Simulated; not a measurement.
# MoCl (octet): one geometry, many settings

Aim: run MoCl (octet) at one geometry under a spread of methods and options, and see what each costs and gives.

Program: an electronic-structure code, Gaussian basis. Level of theory: the settings change from run to run. These are calculated values, not measurements.

21 further runs of the same task are left out: 8 for a known fault of the program, 5 that didn't finish, 8 set aside as unsound or not needed.

**1. The system**

The geometry is a PBE0/def2-TZVP stationary point (not a proven minimum) of the parent state, kept for this charge and spin. No spin-orbit coupling is included. Elements past krypton take def2 core potentials.

2 atoms, charge 0, spin multiplicity 8.

Atoms are counted from 1 here; the program's logs count them from 0.

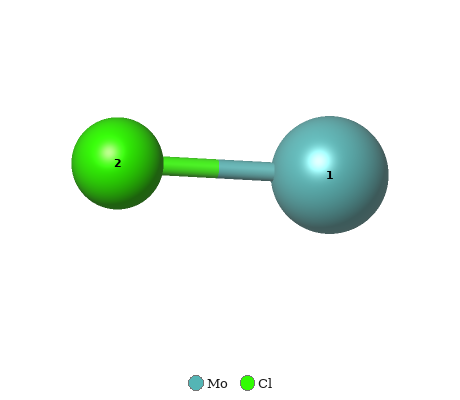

The geometry (molybdenum teal, chlorine green); atoms are numbered from 1 in the order of the file.

**2. CCSD/def2-SVP**

The input, in.yaml:

```yaml
crystal:
  periodic: [false, false, false]
  atoms:
    - {symbol: Mo, position_ang: [0.000000, 0.000000, 0.000000]}
    - {symbol: Cl, position_ang: [0.000000, 0.000000, 2.280600]}
basis:
  gaussian: {orbitals: def2-SVP}
magnetization: {spin_polarized: false, initial_magnetization: 7}
hamiltonian: {xc: {name: PBE0}}
correlation: {method: ccsd, electrons: all}
scf: {lower_state_search: off}
```

On the command line:

```console
$ dft run in.yaml --threads 1 --pin off --events-out ev --progress --plain --max-ram 2393MiB
```

What it wrote:

```text
Functional definition: PBE0
  name "PBE0"
  cite "Adamo & Barone, J. Chem. Phys. 110, 6158 (1999) doi:10.1063/1.478522"
  cite "Perdew, Burke & Ernzerhof, Phys. Rev. Lett. 77, 3865 (1996) doi:10.1103/PhysRevLett.77.3865"
  parent pbe
  parameter a = 0.25
  parameter kappa = 0.804
  parameter beta = 0.06672455060314922
  exchange = (1 - a)*pbe_x(kappa = kappa, mu = beta*pi^2/3) + a*exact_x
  correlation = pbe_c(beta = beta)
these checks for a lower state are left out or cut short: stability, starts, cluster_reference, orbital_swaps, neighbouring_geometries, increment
485 factors; integrals over basis functions are off by at most 1.0e-3 eV
mean field evaluation 1: about -14360.7590 eV, gradient 2.5e1 eV
mean field evaluation 2: about -14360.8457 eV, gradient 2.5e1 eV
mean field evaluation 4: about -14363.5861 eV, gradient 9.1e0 eV
mean field evaluation 8: about -14363.9543 eV, gradient 9.5e-1 eV
mean field evaluation 16: about -14363.9576 eV, gradient 5.3e-5 eV
mean field -14363.95764031 eV, -527.8657070413 hartree, gradient 3.3e-6 eV, S^2 15.750000; 0 other end points of the search recorded, 0 dependent functions left out
reference -14334.31964565 eV, -526.7765308270 hartree; 19, 12 occupied and 30, 37 virtual orbitals, 485 factors
second order -9.40700004 eV of doubles, -0.30789880 eV of singles
cycle   1  -9.76381683 eV  change   -4.7e-2 eV  update   5.4e-2
cycle   2  -9.90822238 eV  change   -1.4e-1 eV  update   1.5e-2
cycle   3  -9.93665536 eV  change   -2.8e-2 eV  update   7.7e-3
cycle   4  -9.93456330 eV  change    2.1e-3 eV  update   3.3e-3
cycle   5  -9.93433437 eV  change    2.3e-4 eV  update   1.5e-3
cycle   6  -9.93453357 eV  change   -2.0e-4 eV  update   4.3e-4
cycle   7  -9.93446115 eV  change    7.2e-5 eV  update   1.7e-4
cycle   8  -9.93450404 eV  change   -4.3e-5 eV  update   7.4e-5
cycle   9  -9.93449494 eV  change    9.1e-6 eV  update   3.2e-5
Total energy: -14344.25414059 eV, -527.1416167822 hartree
Checks for a lower state left out: stability, starts, cluster_reference, orbital_swaps, neighbouring_geometries, increment
```

Wall time 3 s (1 thread of Arm Neoverse V1, shared host).

From the report: correlation -9.9345 eV; T1 0.012; largest double amplitude 0.04. The orbitals are Kohn-Sham ones, so correlation energy and T1 don't compare with those on Hartree-Fock orbitals.

**3. CASSCF(11,9)/def2-SVP**

The input, in.yaml:

```yaml
crystal:
  periodic: [false, false, false]
  atoms:
    - {symbol: Mo, position_ang: [0.000000, 0.000000, 0.000000]}
    - {symbol: Cl, position_ang: [0.000000, 0.000000, 2.280600]}
basis:
  gaussian: {orbitals: def2-SVP, point_charges: [{charge: -0.50, position_ang: [4.806, 0.206, 0.088]}]}
magnetization: {spin_polarized: false, initial_magnetization: 7}
correlation: {active_space: {window: {electrons: 11, orbitals: 9}}}
output: {forces: true}
```

Same command.

What it wrote:

```text
Functional definition: HF
  name "HF"
  cite "Fock, Z. Phys. 61, 126 (1930) doi:10.1007/BF01340294"
  parent pbe
  exchange = exact_x
  correlation = 0
485 factors; integrals over basis functions are off by at most 1.0e-3 eV
mean field evaluation 1: about -14332.8922 eV, gradient 1.7e1 eV
mean field evaluation 2: about -14333.0870 eV, gradient 1.7e1 eV
mean field evaluation 4: about -14334.6049 eV, gradient 3.0e0 eV
mean field evaluation 8: about -14334.6528 eV, gradient 3.2e-1 eV
mean field evaluation 16: about -14334.6541 eV, gradient 3.0e-5 eV
mean field evaluation 32: about -14334.6407 eV, gradient 1.7e-1 eV
mean field evaluation 64: about -14334.6480 eV, gradient 2.3e-1 eV
mean field evaluation 96: about -14333.0615 eV, gradient 1.7e1 eV
mean field -14334.65413026 eV, -526.7888229095 hartree, gradient 3.0e-6 eV, S^2 15.750000; 10 other end points of the search recorded, 0 dependent functions left out
reference -14334.65413026 eV, -526.7888229095 hartree; 19, 12 occupied and 30, 37 virtual orbitals, 485 factors
state -14334.77387987 eV, -526.7932236266 hartree
the calculation of the forces begins
Total energy: -14334.77387987 eV, -526.7932236266 hartree
Atom 0 at     0.000000     0.000000     0.000000 Å, force    -0.077993    -0.003343    -6.355345 eV/Å
Atom 1 at     0.000000     0.000000     2.280600 Å, force     0.129911     0.005568     6.294649 eV/Å
Dipole moment:     0.354030     0.015175     1.035892 e Å
```

It took 3.8 s on 1 thread of Arm Neoverse V1, shared host.

From the report: 36 determinants; active occupations 2.00, 2.00, 1.00, 1.00, 1.00, 1.00, 1.00, 1.00, 1.00.

**4. CASSCF(7,8)/def2-SVP**

The input, in.yaml:

```yaml
crystal:
  periodic: [false, false, false]
  atoms:
    - {symbol: Mo, position_ang: [0.000000, 0.000000, 0.000000]}
    - {symbol: Cl, position_ang: [0.000000, 0.000000, 2.280600]}
basis:
  gaussian: {orbitals: def2-SVP}
magnetization: {spin_polarized: false, initial_magnetization: 7}
correlation: {active_space: {window: {electrons: 7, orbitals: 8}, states: [{multiplicity: 8, weights: [1, 1, 1]}]}}
scf: {lower_state_search: full}
output: {forces: true}
```

Same command.

What it wrote:

```text
Functional definition: HF
  name "HF"
  cite "Fock, Z. Phys. 61, 126 (1930) doi:10.1007/BF01340294"
  parent pbe
  exchange = exact_x
  correlation = 0
820 factors; integrals over basis functions are off by at most 1.5e-7 eV
mean field evaluation 1: about -14332.8182 eV, gradient 1.7e1 eV
mean field evaluation 2: about -14333.0130 eV, gradient 1.7e1 eV
mean field evaluation 4: about -14334.5312 eV, gradient 3.0e0 eV
mean field evaluation 8: about -14334.5795 eV, gradient 3.1e-1 eV
mean field evaluation 16: about -14334.5802 eV, gradient 2.5e-6 eV
mean field evaluation 32: about -14334.0240 eV, gradient 1.8e-1 eV
mean field evaluation 64: about -14334.3069 eV, gradient 1.2e0 eV
mean field evaluation 96: about -14334.0243 eV, gradient 2.0e-3 eV
mean field evaluation 128: about -14320.0544 eV, gradient 5.1e1 eV
mean field evaluation 160: about -14306.6549 eV, gradient 5.4e1 eV
mean field evaluation 192: about -14334.5802 eV, gradient 3.0e-6 eV
mean field evaluation 224: about -14334.5802 eV, gradient 4.4e-6 eV
mean field evaluation 256: about -14331.3766 eV, gradient 1.8e-3 eV
mean field evaluation 288: about -14334.5766 eV, gradient 5.8e-1 eV
mean field -14334.58024172 eV, -526.7861075558 hartree, gradient 2.5e-6 eV, S^2 15.750000; 20 other end points of the search recorded, 0 dependent functions left out
reference -14334.58024172 eV, -526.7861075558 hartree; 19, 12 occupied and 30, 37 virtual orbitals, 820 factors
state -14334.33026152 eV, -526.7769209529 hartree
state -14332.90457286 eV, -526.7245278610 hartree
state -14331.15800703 eV, -526.6603427505 hartree
the calculation of the forces begins
Total energy: -14332.79761380 eV, -526.7205971881 hartree
Atom 0 at     0.000000     0.000000     0.000000 Å, force    -0.000000     0.000000    -6.098061 eV/Å
Atom 1 at     0.000000     0.000000     2.280600 Å, force     0.000000    -0.000000     6.098061 eV/Å
Dipole moment:    -0.000000    -0.000000     0.761051 e Å
```

Run time: 7 s. Hardware: 1 thread of Arm Neoverse V1, shared host.

From the report: 8 determinants; active occupations (of the averaged states) 1.00, 1.00, 1.00, 1.00, 1.00, 0.67, 0.67, 0.67.

**5. CCSD(T) on ROHF/def2-SVP**

The input, in.yaml:

```yaml
crystal:
  periodic: [false, false, false]
  atoms:
    - {symbol: Mo, position_ang: [0.000000, 0.000000, 0.000000]}
    - {symbol: Cl, position_ang: [0.000000, 0.000000, 2.280600]}
basis:
  gaussian: {orbitals: def2-SVP}
magnetization: {spin_polarized: false, initial_magnetization: 7}
correlation: {method: ccsd_t, electrons: valence}
output: {forces: true}
```

The command is unchanged.

What it wrote:

```text
Functional definition: HF
  name "HF"
  cite "Fock, Z. Phys. 61, 126 (1930) doi:10.1007/BF01340294"
  parent pbe
  exchange = exact_x
  correlation = 0
485 factors; integrals over basis functions are off by at most 1.0e-3 eV
mean field evaluation 1: about -14332.8182 eV, gradient 1.7e1 eV
mean field evaluation 2: about -14333.0128 eV, gradient 1.7e1 eV
mean field evaluation 4: about -14334.5311 eV, gradient 3.0e0 eV
mean field evaluation 8: about -14334.5793 eV, gradient 3.1e-1 eV
mean field evaluation 16: about -14334.5800 eV, gradient 2.5e-6 eV
mean field evaluation 32: about -14334.5800 eV, gradient 2.0e-3 eV
mean field evaluation 64: about -14333.0133 eV, gradient 2.0e-4 eV
mean field evaluation 96: about -14334.5307 eV, gradient 1.0e0 eV
mean field evaluation 128: about -14333.9857 eV, gradient 1.6e0 eV
mean field evaluation 160: about -14334.5760 eV, gradient 7.8e-1 eV
mean field evaluation 192: about -14333.0130 eV, gradient 9.0e-2 eV
mean field evaluation 224: about -14332.8550 eV, gradient 2.6e-1 eV
mean field evaluation 256: about -14331.4682 eV, gradient 3.6e-1 eV
mean field evaluation 288: about -14332.0139 eV, gradient 4.7e-1 eV
mean field evaluation 320: about -14331.4167 eV, gradient 5.8e-4 eV
mean field evaluation 352: about -14331.4386 eV, gradient 1.2e0 eV
mean field evaluation 384: about -14331.4412 eV, gradient 1.4e0 eV
mean field evaluation 416: about -14331.5144 eV, gradient 3.0e0 eV
mean field evaluation 448: about -14331.3441 eV, gradient 3.5e-2 eV
mean field evaluation 480: about -14331.4992 eV, gradient 8.1e0 eV
mean field evaluation 512: about -14334.5715 eV, gradient 9.7e-1 eV
mean field evaluation 544: about -14333.0116 eV, gradient 1.9e-1 eV
mean field evaluation 576: about -14332.6550 eV, gradient 7.6e0 eV
mean field evaluation 608: about -14332.8588 eV, gradient 4.6e-3 eV
mean field evaluation 640: about -14332.0161 eV, gradient 4.9e-1 eV
mean field evaluation 672: about -14331.4167 eV, gradient 1.1e-2 eV
mean field evaluation 704: about -14331.5465 eV, gradient 6.7e-1 eV
mean field evaluation 736: about -14331.5425 eV, gradient 1.6e0 eV
mean field evaluation 768: about -14331.0508 eV, gradient 8.6e0 eV
mean field evaluation 800: about -14331.0443 eV, gradient 5.0e-1 eV
mean field evaluation 832: about -14331.3442 eV, gradient 5.2e-2 eV
mean field evaluation 864: about -14333.4913 eV, gradient 9.0e0 eV
mean field evaluation 896: about -14331.0288 eV, gradient 7.2e-1 eV
mean field -14334.58004158 eV, -526.7861002008 hartree, gradient 2.5e-6 eV, S^2 15.750000; 20 other end points of the search recorded, 0 dependent functions left out
mean field evaluation 928: about -14334.1815 eV, gradient 4.4e-1 eV
mean field evaluation 960: about -14334.1845 eV, gradient 2.0e-3 eV
determinant -14334.58004158 eV, -526.7861002008 hartree, with singles and doubles -14344.05013591 eV, -527.1341197481 hartree
determinant -14334.02415039 eV, -526.7656715762 hartree, with singles and doubles -14343.45048249 eV, -527.1120828917 hartree
determinant -14333.01331328 eV, -526.7285239976 hartree, with singles and doubles -14342.34254606 eV, -527.0713669788 hartree
determinant -14332.85883645 eV, -526.7228470789 hartree, with singles and doubles -14342.19358963 eV, -527.0658929310 hartree
determinant -14332.02773564 eV, -526.6923046876 hartree, with singles and doubles -14341.33574369 eV, -527.0343676742 hartree
determinant -14331.47047879 eV, -526.6718258760 hartree, with singles and doubles -14340.60718334 eV, -527.0075935752 hartree
determinant -14331.44856989 eV, -526.6710207388 hartree, with singles and doubles -14340.56943889 eV, -527.0062064920 hartree
determinant -14331.41669716 eV, -526.6698494376 hartree, with singles and doubles -14340.55522158 eV, -527.0056840155 hartree
determinant -14331.37637827 eV, -526.6683677455 hartree, with singles and doubles -14340.50412982 eV, -527.0038064280 hartree
determinant -14331.34411599 eV, -526.6671821286 hartree, with singles and doubles -14340.72691632 eV, -527.0119936808 hartree
determinant -14331.21273783 eV, -526.6623540704 hartree, with singles and doubles -14340.34633875 eV, -526.9980077133 hartree
5 core orbitals not correlated: weight in the atoms' cores, before any rotation towards them, 1.000 or more for the frozen orbitals, at most 0.000 for the correlated occupied ones
reference -14334.58004158 eV, -526.7861002008 hartree; 14, 7 occupied and 30, 37 virtual orbitals, 485 factors
second order -8.92748150 eV of doubles, -0.11985017 eV of singles
cycle   1  -9.47036000 eV  change   -2.7e-4 eV  update   4.7e-4
cycle   2  -9.47057829 eV  change   -2.2e-4 eV  update   3.3e-4
cycle   3  -9.47042908 eV  change    1.5e-4 eV  update   7.4e-5
cycle   4  -9.47045261 eV  change   -2.4e-5 eV  update   3.8e-5
cycle   5  -9.47048776 eV  change   -3.5e-5 eV  update   1.2e-5
cycle   6  -9.47048197 eV  change    5.8e-6 eV  update   5.7e-6
cycle   7  -9.47047753 eV  change    4.4e-6 eV  update   2.5e-6
cycle   8  -9.47047814 eV  change   -6.0e-7 eV  update   7.5e-7
cycle   9  -9.47047841 eV  change   -2.8e-7 eV  update   2.6e-7
perturbative correction -0.18350905 eV, -0.0067438330 hartree
the calculation of the forces begins
Total energy: -14344.23402904 eV, -527.1408776961 hartree
Atom 0 at     0.000000     0.000000     0.000000 Å, force    -0.000000    -0.000000    -5.768456 eV/Å
Atom 1 at     0.000000     0.000000     2.280600 Å, force     0.000000    -0.000000     5.768456 eV/Å
Dipole moment:     0.000000     0.000000     1.036238 e Å
```

It took 25 s on 1 thread of Arm Neoverse V1, shared host.

From the report: correlation -9.6540 eV; T1 0.014; largest double amplitude 0.04.

**6. CCSD/def2-SVP**

The input, in.yaml:

```yaml
crystal:
  periodic: [false, false, false]
  atoms:
    - {symbol: Mo, position_ang: [0.000000, 0.000000, 0.000000]}
    - {symbol: Cl, position_ang: [0.000000, 0.000000, 2.280600]}
basis:
  gaussian: {orbitals: def2-SVP}
magnetization: {spin_polarized: true, initial_magnetization: 7}
hamiltonian: {xc: {name: B3LYP}}
correlation: {method: ccsd, electrons: all}
output: {forces: true}
```

Same command.

What it wrote:

```text
Functional definition: B3LYP
  name "B3LYP"
  cite "Stephens, Devlin, Chabalowski & Frisch, J. Phys. Chem. 98, 11623 (1994) doi:10.1021/j100096a001"
  cite "Becke, Phys. Rev. A 38, 3098 (1988) doi:10.1103/PhysRevA.38.3098"
  cite "Lee, Yang & Parr, Phys. Rev. B 37, 785 (1988) doi:10.1103/PhysRevB.37.785"
  cite "Vosko, Wilk & Nusair, Can. J. Phys. 58, 1200 (1980) doi:10.1139/p80-159"
  parameter a0 = 0.2
  parameter ax = 0.72
  parameter ac = 0.81
  exchange = (1 - a0 - ax)*slater_x + ax*b88_x + a0*exact_x
  correlation = (1 - ac)*vwn_rpa_c + ac*lyp_c
485 factors; integrals over basis functions are off by at most 1.0e-3 eV
mean field evaluation 1: about -14362.8606 eV, gradient 2.9e1 eV
mean field evaluation 2: about -14362.9281 eV, gradient 2.9e1 eV
mean field evaluation 4: about -14368.8870 eV, gradient 3.8e0 eV
mean field evaluation 8: about -14368.9931 eV, gradient 3.2e-1 eV
mean field evaluation 16: about -14368.9937 eV, gradient 2.2e-5 eV
mean field evaluation 32: about -14357.8311 eV, gradient 1.3e1 eV
mean field -14368.99371622 eV, -528.0507794172 hartree, gradient 2.0e-6 eV, S^2 15.752421; 2 other end points of the search recorded, 0 dependent functions left out
reference -14334.38054828 eV, -526.7787689570 hartree; 19, 12 occupied and 30, 37 virtual orbitals, 485 factors
second order -9.38881133 eV of doubles, -0.27009698 eV of singles
cycle   1  -9.70011449 eV  change   -4.1e-2 eV  update   5.4e-2
cycle   2  -9.84525200 eV  change   -1.5e-1 eV  update   1.6e-2
cycle   3  -9.87547593 eV  change   -3.0e-2 eV  update   7.5e-3
cycle   4  -9.87403674 eV  change    1.4e-3 eV  update   3.1e-3
cycle   5  -9.87356177 eV  change    4.7e-4 eV  update   1.5e-3
cycle   6  -9.87377561 eV  change   -2.1e-4 eV  update   4.5e-4
cycle   7  -9.87367551 eV  change    1.0e-4 eV  update   1.7e-4
cycle   8  -9.87371418 eV  change   -3.9e-5 eV  update   7.3e-5
cycle   9  -9.87370804 eV  change    6.1e-6 eV  update   3.2e-5
cycle  10  -9.87370564 eV  change    2.4e-6 eV  update   1.2e-5
cycle  11  -9.87370793 eV  change   -2.3e-6 eV  update   5.6e-6
cycle  12  -9.87370654 eV  change    1.4e-6 eV  update   1.9e-6
cycle  13  -9.87370641 eV  change    1.4e-7 eV  update   6.3e-7
cycle  14  -9.87370630 eV  change    1.0e-7 eV  update   2.1e-7
the calculation of the forces begins
Total energy: -14344.25425458 eV, -527.1416209710 hartree
Atom 0 at     0.000000     0.000000     0.000000 Å, force     0.000000    -0.000000    -5.817576 eV/Å
Atom 1 at     0.000000     0.000000     2.280600 Å, force    -0.000000    -0.000000     5.817576 eV/Å
Dipole moment:     0.000000     0.000000     1.030545 e Å
```

Run time: 20 s. Hardware: 1 thread of Arm Neoverse V1, shared host; peak memory 0.26 GiB.

From the report: ⟨S²⟩ of the determinant 15.752 (pure octet: 15.75); correlation -9.8737 eV; T1 0.011; largest double amplitude 0.04. The orbitals are Kohn-Sham ones, so correlation energy and T1 don't compare with those on Hartree-Fock orbitals.

**7. All runs side by side**

```csv
level,correlated,functions,energy (eV),time
CCSD/def2-SVP (on PBE0 orbitals),all,49,-14344.2541,3 s
"CASSCF(11,9)/def2-SVP (beside a point charge)",,49,-14334.7739,3.8 s
"CASSCF(7,8)/def2-SVP (mean of several states)",,49,-14332.7976,7 s
CCSD(T) on ROHF/def2-SVP,valence,49,-14344.2340,25 s
CCSD/def2-SVP (on B3LYP orbitals),all,49,-14344.2543,20 s
```

**8. Summary of results**

| quantity | value |
| --- | --- |
| runs | 5 |
| quickest | CCSD/def2-SVP (on PBE0 orbitals), 3 s |
| slowest | CCSD(T) on ROHF/def2-SVP, 25 s |

Total energies in different bases, with other cores or another treatment of relativity can't be set against each other. CCSD(T) on ROHF/def2-SVP took 8 times as long as CCSD/def2-SVP (on PBE0 orbitals); the jobs differ in more than the method.
